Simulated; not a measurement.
# InSb: 5 runs along one coordinate

System: InSb (Imm2, 2 atoms in the cell).
Method: DFT LDA, scalar-relativistic, plane waves, PAW, PAW set soft_1, no spin polarisation.

The 5 runs differ only in the geometry, by an even scaling of the cell at fixed fractional positions. The structure derives from an entry of the Crystallography Open Database.

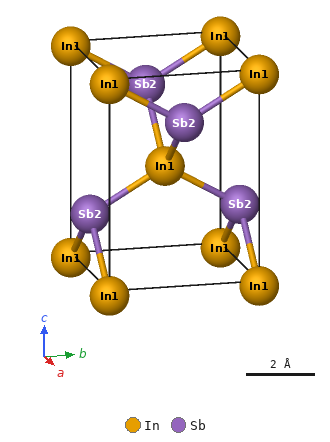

Figure 1. The structure of run 3 (ball-and-stick view of the cell 2 times as large as that of the calculation, set on its symmetry axes, seen slightly off an axis; atoms are numbered from 1 in the order of the input).

### Input of run 3
```yaml
crystal:
  lattice:
    - [0.0, 3.2519402984, 3.2519402984]
    - [3.2519402984, 0.0, 3.2519402984]
    - [3.2519402984, 3.2519402984, 0.0]
  atoms:
    - { symbol: In, position: [-0.0235646393, 0.0235646393, -0.0235646393] }
    - { symbol: Sb, position: [0.7722211297, 0.7277788703, 0.7722211297] }
basis:
  ecutwfc: 420
kpoints:
  mp_grid: { grid: [12, 12, 12] }
hamiltonian:
  xc: lda
  pseudopotentials: { kind: paw, paw: { folder: soft_1 } }
scf:
  occupations: { method: gaussian, width: 0.15 }
output:
  forces: true
  stress: true
  eigenvalues: true
```

Command:
```bash
dft run input.yaml --threads 1 --pin off --max-ram 2048MiB --backend cpu --events-out ev --progress --plain --runs-dir out
```

Lattice vectors (Å) and fractional positions of run 3:
```
   0.000000    3.251940    3.251940
   3.251940    0.000000    3.251940
   3.251940    3.251940    0.000000
In -0.023565  0.023565 -0.023565
Sb  0.772221  0.727779  0.772221
```

Run 2 differs from it as follows:
```diff
-    - [0.0, 3.2519402984, 3.2519402984]
-    - [3.2519402984, 0.0, 3.2519402984]
-    - [3.2519402984, 3.2519402984, 0.0]
+    - [0.0, 3.225171376, 3.225171376]
+    - [3.225171376, 0.0, 3.225171376]
+    - [3.225171376, 3.225171376, 0.0]
```

### Results, with one run withheld

```tsv
run	volume per atom (Å³)	free energy per atom, from the lowest run given (meV)	pressure (GPa)
1	32.719	15.34	2.77
2	33.547	?	?
3	34.390	0.00	0.29
4	35.256	1.31	−0.75
5	36.127	7.85	−1.64
```

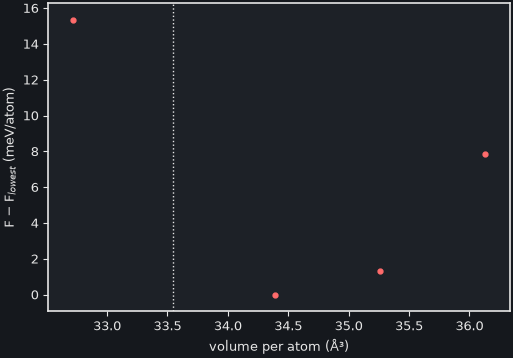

Figure 2. Free energy per atom of the runs given; the dotted line marks run 2.

What should run 2 give?

A quadratic polynomial in V^(−2/3) (the Birch–Murnaghan form), fitted to the 4 runs given, misses them by at most 0.04 meV per atom. With x = V^(−2/3) − 0.09421 Å⁻², it reads F = −0.18791 + 207.59 x + 1.1775e+06 x² (meV per atom). At run 2 it gives 4.59 meV per atom, and the run itself gives 4.50. The slope of the fit gives a pressure −dF/dV of 1.45 GPa there, and the run prints 1.45 GPa. The fit has its minimum at 34.631 Å³ per atom, where V d²F/dV² gives 42.9 GPa. Cell shape and fractional positions are held, so this is the stiffness under even scaling; the relaxed bulk modulus wasn't computed.

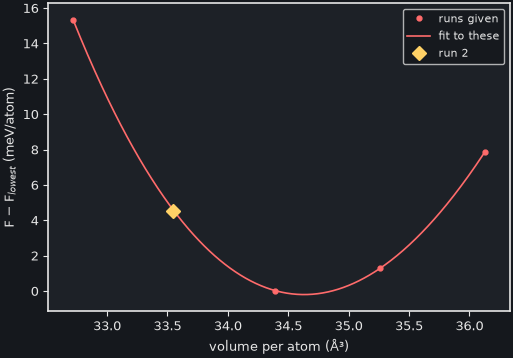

Figure 3. The fit and the withheld run.

### Output, shortened to warnings, some set-up lines, iterations and results (run 2)
```
Warning: [file] the record states the generating functional pbe (its physics header spells it `PBE`), which answers neither for hamiltonian.xc's functional nor for the lda family's — results may be inconsistent (PPs are generated against a specific XC)
Warning: [file] the record states the generating functional pbe (its physics header spells it `PBE`), which answers neither for hamiltonian.xc's functional nor for the lda family's — results may be inconsistent (PPs are generated against a specific XC)
Basis set: ecut = 420 eV, 1363 PW (Γ)
Symmetry: 4 space group operations
k-points: 280 of 1728 (time reversal used)
Initial density: superposition of atomic densities (chi_scale 0.1, normalization cell, long waves kept (reshape's long-wave potential 0.00 eV rms))
[...]
SCF iter   1: F=—  HF=-11793.075856 eV  |F-HF|=—  |Δ(HF+E_count)|=         —  Δρ=2.17e-2  dr2=3.03e-1  ethr=3.10e-3  ⟨swp⟩=5.9  Hψ=26836  notcnv=0
SCF iter   2: F=—  HF=-11793.017938 eV  |F-HF|=—  |Δ(HF+E_count)|=   5.79e-2  Δρ=1.39e-2  dr2=1.42e-1  ethr=1.08e-3  ⟨swp⟩=1.2  Hψ=7383  notcnv=0
SCF iter   3: F=—  HF=-11792.983783 eV  |F-HF|=—  |Δ(HF+E_count)|=   3.42e-2  Δρ=3.08e-3  dr2=1.52e-2  ethr=5.08e-4  ⟨swp⟩=2.0  Hψ=7592  notcnv=0
SCF iter   4: F=—  HF=-11792.981569 eV  |F-HF|=—  |Δ(HF+E_count)|=   2.21e-3  Δρ=1.38e-3  dr2=2.79e-3  ethr=5.44e-5  ⟨swp⟩=2.0  Hψ=8767  notcnv=0
SCF iter   5: F=—  HF=-11792.981542 eV  |F-HF|=—  |Δ(HF+E_count)|=   2.77e-5  Δρ=3.85e-4  dr2=1.02e-4  ethr=9.95e-6  ⟨swp⟩=3.0  Hψ=7569  notcnv=0
SCF iter   6: F=—  HF=-11792.981547 eV  |F-HF|=—  |Δ(HF+E_count)|=   4.92e-6  Δρ=1.13e-4  dr2=7.74e-6  ethr=3.64e-7  ⟨swp⟩=2.0  Hψ=8961  notcnv=0
SCF iter   7: F=—  HF=-11792.981547 eV  |F-HF|=—  |Δ(HF+E_count)|=   7.25e-7  Δρ=3.16e-5  dr2=6.85e-7  ethr=2.76e-8  ⟨swp⟩=2.2  Hψ=8219  notcnv=0
SCF iter   8: F=-11792.981548 eV  HF=-11792.981548 eV  |F-HF|=1.86e-8  |Δ(HF+E_count)|=   4.60e-7  Δρ=7.03e-6  dr2=5.24e-8  ethr=3.57e-10  ⟨swp⟩=7.0  Hψ=26315  notcnv=0
SCF 1 converged in 8 iterations: F = -11792.981548 eV  dr2 = 5.24e-8
SCF converged after 8 iterations
Free energy (F): -11792.981548 eV
Harris-Foulkes:  -11792.981548 eV  (|F-HF|=1.86e-8)
Internal energy: -11792.980495 eV  (E = F + TS)
E sigma→0 (E₀):  -11792.981021 eV
Entropy (-TS):   -0.001053 eV (-0.526 meV/atom)
Fermi energy:    7.624599 eV
--- Per-component energies (eV) ---
  E_band       = -262.624108
  E_kinetic    = 385.448821
  E_local      = -3129.495396  (includes V_loc(G=0)·N_el)
  E_nonlocal   = 725.241746
  E_hartree    = 1289.793861
  E_xc         = -240.577166
  E_vxc        = -181.851708  (∫ρ·V_xc dr)
  E_paw        = -8466.267784  (= ΣΔE_a)
  E_vpaw       = -641.557776  (= ΣTr[D̂ρ^β])
  E_aug_tail   = 0.000209  (compensation charges beyond the density's cutoff)
  E_ewald      = -2357.968131
  E_core_change = 0.843345  (= ΣΔE_core)
  E_smearing   = -0.001053  (= −TS)
  E_closure    = 0.000000  (closes the sum)
  Σ components = -11792.981548   (vs F -11792.981548, Δ=0.00e0)
--- Forces (eV/Å), atoms counted from 1 ---
  atom   1  In    -0.00000000     1.92572068     0.00000000
  atom   2  Sb     0.00000000    -1.92573447     0.00000000
  max |Σ_I F_I| component: 1.38e-5 eV/Å
--- Stress (GPa, compression-positive) ---
        2.090065       0.000000       5.562204
       -0.000000       0.174315       0.000000
        5.562204       0.000000       2.090065
  P = ⅓ Tr σ = 1.4515 GPa (14.515 kbar)
```

Warnings of the run: the PAW datasets were made with another functional.

Time and hardware: 5 timed runs behind this (LDA single point; inputs of 2 atoms) needed 32 to 37 s of wall time each (median 36 s), on one thread of Arm Neoverse V1. The hosts were shared, so the times are rough. The program was a development build.
